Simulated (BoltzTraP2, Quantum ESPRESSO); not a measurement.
# Carriers in AlP

Aim: where do the bands of AlP have their extrema, how heavy are electrons and holes, and what Seebeck coefficient follows?

Program: Quantum ESPRESSO 7.5. Level of theory: DFT LDA, scalar-relativistic, plane waves, GBRV ultrasoft pseudopotentials. Results are calculated unless marked as measured.

The database entry behind the starting cell differs from later determinations by our own check (0.1 to 0.3 % short, probably kX units), so it need not match the best structure at ambient conditions.

## 1. Starting point

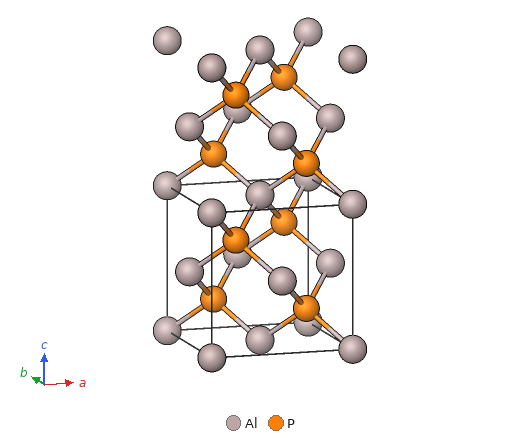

The starting structure, seen slightly off an axis (aluminium light grey, phosphorus orange). 1×1×2 cells are drawn. This picture shows the conventional cell, with its axes. Bonds to atoms that aren't drawn are left out. Some periodic images of atoms are drawn too.

## 2. A first look on a coarse mesh

A coarse mesh with broad smearing shows cheaply whether there is a gap and how far the cell is from rest. The later settings follow from it.

Input file probe.in:

```
&control
   calculation = 'scf'
   prefix = 'x'
   outdir = './tmp'
   pseudo_dir = './pseudo'
   tprnfor = .true.
   tstress = .true.
   verbosity = 'high'
/
&system
   ibrav = 0
   nat = 2
   ntyp = 2
   ecutwfc = 40.0
   ecutrho = 240.0
   occupations = 'smearing'
   smearing = 'gaussian'
   degauss = 0.01
/
&electrons
   conv_thr = 1.0d-07
   mixing_beta = 0.7
   electron_maxstep = 100
/
ATOMIC_SPECIES
 Al     26.9815  Al.upf
 P      30.9738  P.upf
CELL_PARAMETERS angstrom
     0.000000000    2.725500000    2.725500000
     2.725500000    0.000000000    2.725500000
     2.725500000    2.725500000    0.000000000
ATOMIC_POSITIONS crystal
 Al     0.000000000   0.000000000   0.000000000
 P      0.250000000   0.250000000   0.250000000
K_POINTS automatic
 6 6 6 0 0 0
```

On the command line:

```bash
> OMP_NUM_THREADS=1 mpirun -n 4 pw.x -nk 4 -in probe.in > probe.out
```

The log of the run:

```text
Program PWSCF v.7.5

     This program is part of the open-source Quantum ESPRESSO suite
     for quantum simulation of materials; please cite
         "P. Giannozzi et al., J. Phys.:Condens. Matter 21 395502 (2009);
         "P. Giannozzi et al., J. Phys.:Condens. Matter 29 465901 (2017);
         "P. Giannozzi et al., J. Chem. Phys. 152 154105 (2020);
     in publications or presentations arising from this work. More details at

     Message from routine setup:
     using ibrav=0 with symmetry is DISCOURAGED, use correct ibrav instead

     G-vector sticks info
     --------------------
     sticks:   dense  smooth     PW     G-vecs:    dense   smooth      PW
     Sum         871     583    187                17153     9377    1639

     Using Slab Decomposition

     bravais-lattice index     =            0
     lattice parameter (alat)  =       7.2838  a.u.
     unit-cell volume          =     273.2531 (a.u.)^3
     number of atoms/cell      =            2
     number of atomic types    =            2
     number of electrons       =         8.00
     number of Kohn-Sham states=            8
     kinetic-energy cutoff     =      40.0000  Ry
     charge density cutoff     =     240.0000  Ry
     scf convergence threshold =      1.0E-07
     mixing beta               =       0.7000
     number of iterations used =            8  plain     mixing
     Exchange-correlation=  SLA  PZ   NOGX NOGC
                           (   1   1   0   0   0   0   0)

     celldm(1)=   7.283834  celldm(2)=   0.000000  celldm(3)=   0.000000
     celldm(4)=   0.000000  celldm(5)=   0.000000  celldm(6)=   0.000000

     crystal axes: (cart. coord. in units of alat)
               a(1) = (   0.000000   0.707107   0.707107 )
               a(2) = (   0.707107   0.000000   0.707107 )
               a(3) = (   0.707107   0.707107   0.000000 )

     reciprocal axes: (cart. coord. in units 2 pi/alat)
               b(1) = ( -0.707107  0.707107  0.707107 )
               b(2) = (  0.707107 -0.707107  0.707107 )
               b(3) = (  0.707107  0.707107 -0.707107 )

     PseudoPot. # 1 for Al read from file:
     ./pseudo/Al.upf
     Pseudo is Ultrasoft + core correction, Zval =  3.0
     Using radial grid of  893 points,  3 beta functions with:
                l(1) =   0
                l(2) =   1
                l(3) =   2
     Q(r) pseudized with  8 coefficients,  rinner =    0.900   0.900   0.900
                                                       0.900   0.900

     PseudoPot. # 2 for P  read from file:
     ./pseudo/P.upf
     Pseudo is Ultrasoft + core correction, Zval =  5.0
     Using radial grid of  903 points,  6 beta functions with:
                l(1) =   0
                l(2) =   0
                l(3) =   1
                l(4) =   1
                l(5) =   2
                l(6) =   2
     Q(r) pseudized with  8 coefficients,  rinner =    1.300   1.300   1.300
                                                       1.300   1.300

     atomic species   valence    mass     pseudopotential
     Al                3.00    26.98150     Al( 1.00)
     P                 5.00    30.97380     P ( 1.00)

     24 Sym. Ops. (no inversion) found

                                    s                        frac. trans.

      isym =  1     identity

 cryst.   s( 1) = (     1          0          0      )
                  (     0          1          0      )
                  (     0          0          1      )

 cart.    s( 1) = (  1.0000000 -0.0000000  0.0000000 )
                  ( -0.0000000  1.0000000  0.0000000 )
                  ( -0.0000000  0.0000000  1.0000000 )

      isym =  2     180 deg rotation - cart. axis [0,0,1]

 cryst.   s( 2) = (     0          1         -1      )
                  (     1          0         -1      )
                  (     0          0         -1      )

 cart.    s( 2) = ( -1.0000000  0.0000000  0.0000000 )
                  (  0.0000000 -1.0000000  0.0000000 )
                  (  0.0000000 -0.0000000  1.0000000 )

      isym =  3     180 deg rotation - cart. axis [0,1,0]

 cryst.   s( 3) = (     0         -1          1      )
                  (     0         -1          0      )
                  (     1         -1          0      )

 cart.    s( 3) = ( -1.0000000 -0.0000000 -0.0000000 )
                  (  0.0000000  1.0000000 -0.0000000 )
                  (  0.0000000  0.0000000 -1.0000000 )

      isym =  4     180 deg rotation - cart. axis [1,0,0]

 cryst.   s( 4) = (    -1          0          0      )
                  (    -1          0          1      )
                  (    -1          1          0      )

 cart.    s( 4) = (  1.0000000  0.0000000 -0.0000000 )
                  ( -0.0000000 -1.0000000 -0.0000000 )
                  ( -0.0000000 -0.0000000 -1.0000000 )

      isym =  5     120 deg rotation - cart. axis [-1,-1,-1]

 cryst.   s( 5) = (     0          0          1      )
[...]
cart.    s( 5) = (  0.0000000  1.0000000 -0.0000000 )
[...]
isym =  6     120 deg rotation - cart. axis [-1,1,1]

 cryst.   s( 6) = (     1         -1          0      )
[...]
cart.    s( 6) = ( -0.0000000 -1.0000000 -0.0000000 )
[...]
isym =  7     120 deg rotation - cart. axis [1,1,-1]

 cryst.   s( 7) = (    -1          1          0      )
[...]
cart.    s( 7) = ( -0.0000000  1.0000000  0.0000000 )
[...]
isym =  8     120 deg rotation - cart. axis [1,-1,1]

 cryst.   s( 8) = (     0          0         -1      )
[...]
cart.    s( 8) = (  0.0000000 -1.0000000  0.0000000 )
[...]
isym =  9     120 deg rotation - cart. axis [1,1,1]

 cryst.   s( 9) = (     0          1          0      )
[...]
cart.    s( 9) = ( -0.0000000  0.0000000  1.0000000 )
[...]
isym = 10     120 deg rotation - cart. axis [-1,1,-1]

 cryst.   s(10) = (    -1          0          1      )
[...]
cart.    s(10) = (  0.0000000 -0.0000000  1.0000000 )
[...]
isym = 11     120 deg rotation - cart. axis [1,-1,-1]

 cryst.   s(11) = (     1          0         -1      )
[...]
cart.    s(11) = (  0.0000000  0.0000000 -1.0000000 )
[...]
isym = 12     120 deg rotation - cart. axis [-1,-1,1]

 cryst.   s(12) = (     0         -1          0      )
[...]
cart.    s(12) = ( -0.0000000 -0.0000000 -1.0000000 )
[...]
occupation numbers
     1.0000   1.0000   1.0000   1.0000   0.0000   0.0000   0.0000   0.0000

          k = 0.1179 0.1179-0.1179 (  1173 PWs)   bands (ev):

    -6.3803   2.9649   4.6318   4.6318   8.3465   9.7699   9.7699  10.4014

     occupation numbers
     1.0000   1.0000   1.0000   1.0000   0.0000   0.0000   0.0000   0.0000

          k = 0.2357 0.2357-0.2357 (  1167 PWs)   bands (ev):

    -5.5767   0.4650   4.2516   4.2516   7.7713   9.8285   9.8285  12.6425

     occupation numbers
     1.0000   1.0000   1.0000   1.0000   0.0000   0.0000   0.0000   0.0000

          k =-0.3536-0.3536 0.3536 (  1170 PWs)   bands (ev):

    -4.9727  -0.7502   4.0991   4.0991   7.5321   9.6011   9.6012  12.9555

     occupation numbers
     1.0000   1.0000   1.0000   1.0000   0.0000   0.0000   0.0000   0.0000

          k = 0.2357 0.0000-0.0000 (  1171 PWs)   bands (ev):

    -6.2767   3.1464   4.1144   4.1144   8.3335   9.4192  10.6419  10.6419

     occupation numbers
     1.0000   1.0000   1.0000   1.0000   0.0000   0.0000   0.0000   0.0000

          k = 0.3536 0.1179-0.1179 (  1164 PWs)   bands (ev):

    -5.6259   1.2138   3.5067   3.6776   8.1456   9.7146  10.5384  11.2014

     occupation numbers
     1.0000   1.0000   1.0000   1.0000   0.0000   0.0000   0.0000   0.0000

          k =-0.2357-0.4714 0.4714 (  1165 PWs)   bands (ev):

    -4.8519  -0.3876   2.8275   3.6525   8.0644   9.8395  10.7229  12.1602

     occupation numbers
     1.0000   1.0000   1.0000   1.0000   0.0000   0.0000   0.0000   0.0000

          k =-0.1179-0.3536 0.3536 (  1166 PWs)   bands (ev):

    -5.0705   0.0174   2.5969   4.0373   8.4880   9.8750  10.4324  12.4652

     occupation numbers
     1.0000   1.0000   1.0000   1.0000   0.0000   0.0000   0.0000   0.0000

          k = 0.0000-0.2357 0.2357 (  1175 PWs)   bands (ev):

[...]
occupation numbers
[...]
k = 0.4714 0.0000-0.0000 (  1174 PWs)   bands (ev):

[...]
occupation numbers
[...]
k =-0.1179-0.5893 0.5893 (  1169 PWs)   bands (ev):

[...]
occupation numbers
[...]
k =-0.0000-0.4714 0.4714 (  1141 PWs)   bands (ev):

[...]
occupation numbers
[...]
k =-0.7071 0.0000 0.0000 (  1162 PWs)   bands (ev):

    -4.2955  -0.5157   2.7304   2.7304   6.3118   7.1962  15.7607  15.7612

     occupation numbers
     1.0000   1.0000   1.0000   1.0000   0.0000   0.0000   0.0000   0.0000

          k =-0.2357-0.4714 0.7071 (  1173 PWs)   bands (ev):

    -4.9384   0.3861   2.1382   3.2461   8.6222   9.5904  10.2544  12.9838

     occupation numbers
     1.0000   1.0000   1.0000   1.0000   0.0000   0.0000   0.0000   0.0000

          k =-0.1179-0.3536 0.5893 (  1164 PWs)   bands (ev):

    -4.4629  -0.1972   1.6777   2.8442   8.8241   9.7191  11.6476  12.4187

     occupation numbers
     1.0000   1.0000   1.0000   1.0000   0.0000   0.0000   0.0000   0.0000

          k =-0.7071 0.2357 0.0000 (  1166 PWs)   bands (ev):

    -4.2558  -0.2456   1.9031   2.1398   8.0835   9.0622  12.4108  12.7504

     occupation numbers
     1.0000   1.0000   1.0000   1.0000   0.0000   0.0000   0.0000   0.0000

     the Fermi energy is     5.7167 ev

!    total energy              =     -22.29261365 Ry
     estimated scf accuracy    <       0.00000007 Ry
     smearing contrib. (-TS)   =      -0.00000000 Ry
     internal energy E=F+TS    =     -22.29261365 Ry

     The total energy is F=E-TS. E is the sum of the following terms:
     one-electron contribution =       3.52192333 Ry
     hartree contribution      =       1.83541771 Ry
     xc contribution           =     -10.18124417 Ry
     ewald contribution        =     -17.46871052 Ry

     convergence has been achieved in   5 iterations

     Forces acting on atoms (cartesian axes, Ry/au):

     atom    1 type  1   force =     0.00000000   -0.00000000   -0.00000000
     atom    2 type  2   force =    -0.00000000   -0.00000000    0.00000000
     The non-local contrib.  to forces
     atom    1 type  1   force =     0.00000000    0.00000000    0.00000000
     atom    2 type  2   force =     0.00000000    0.00000000    0.00000000
     The ionic contribution  to forces
     atom    1 type  1   force =     0.00000000    0.00000000    0.00000000
     atom    2 type  2   force =    -0.00000000    0.00000000   -0.00000000
     The local contribution  to forces
     atom    1 type  1   force =     0.00000000    0.00000000    0.00000000
     atom    2 type  2   force =     0.00000000    0.00000000    0.00000000
     The core correction contribution to forces
     atom    1 type  1   force =    -0.00000000    0.00000000    0.00000000
     atom    2 type  2   force =     0.00000000    0.00000000    0.00000000
     The Hubbard contrib.    to forces
     atom    1 type  1   force =     0.00000000    0.00000000    0.00000000
     atom    2 type  2   force =     0.00000000    0.00000000    0.00000000
     The SCF correction term to forces
     atom    1 type  1   force =    -0.00000000    0.00000000   -0.00000000
     atom    2 type  2   force =    -0.00000000    0.00000000    0.00000000

     Total force =     0.000000     Total SCF correction =     0.000000

     Computing stress (Cartesian axis) and pressure

          total   stress  (Ry/bohr**3)                   (kbar)     P=       -8.66
  -0.00005887  -0.00000000  -0.00000000           -8.66       -0.00       -0.00
  -0.00000000  -0.00005887  -0.00000000           -0.00       -8.66       -0.00
  -0.00000000  -0.00000000  -0.00005887           -0.00       -0.00       -8.66

     kinetic stress (kbar)   2418.64     -0.00      0.00
                               -0.00   2418.64      0.00
                                0.00      0.00   2418.64

     local   stress (kbar)   -843.99      0.00     -0.00
                                0.00   -843.99      0.00
                               -0.00      0.00   -843.99

     nonloc. stress (kbar)   2283.93      0.00     -0.00
                                0.00   2283.93     -0.00
                               -0.00     -0.00   2283.93

     hartree stress (kbar)    329.36      0.00      0.00
                                0.00    329.36      0.00
                                0.00      0.00    329.36

     exc-cor stress (kbar)   1731.69      0.00      0.00
                                0.00   1731.69      0.00
                                0.00      0.00   1731.69

     corecor stress (kbar)  -2793.55     -0.00      0.00
                               -0.00  -2793.55      0.00
                                0.00      0.00  -2793.55

     ewald   stress (kbar)  -3134.74      0.00      0.00
                                0.00  -3134.74      0.00
                                0.00      0.00  -3134.74

     hubbard stress (kbar)      0.00      0.00      0.00
                                0.00      0.00      0.00
                                0.00      0.00      0.00

     DFT-D   stress (kbar)      0.00      0.00      0.00
[...]
XDM     stress (kbar)      0.00      0.00      0.00
[...]
dft-nl  stress (kbar)      0.00      0.00      0.00
                                0.00      0.00      0.00
                                0.00      0.00      0.00

     TS-vdW  stress (kbar)      0.00      0.00      0.00
                                0.00      0.00      0.00
                                0.00      0.00      0.00

     MDB     stress (kbar)      0.00      0.00      0.00
                                0.00      0.00      0.00
                                0.00      0.00      0.00

     3D-RISM stress (kbar)      0.00      0.00      0.00
                                0.00      0.00      0.00
                                0.00      0.00      0.00

     Writing all to output data dir ./tmp/x.save/ :
     XML data file, charge density, pseudopotentials, collected wavefunctions

   JOB DONE.
```

The job ended after 1.4 s (4 MPI ranks of Arm Neoverse V2, shared host; peak memory 0.08 GiB).

This step gave:

```
free energy                  : -303.3065 eV
energy per atom              : -151.6532 eV
volume per atom              : 20.25 Å³
pressure                     : -0.866 GPa
gap on the ground-state mesh : 1.430 eV
```

The cell starts near rest (-0.9 GPa), and the mesh shows a gap of 1.43 eV.

(Continued in part 2 of 4.)

[Launcher and loader lines and one remark on files are left out of these logs.]

[Logs are printed without paths, hosts, clocks, repeated set-up lines and the standing remarks that a program may print on its own settings, such as how far it seeks lower states.]

[Hosts, paths, dates, database ids (printed as entryN), source tags and the programs' standing remarks are cut or masked in the printed files.]
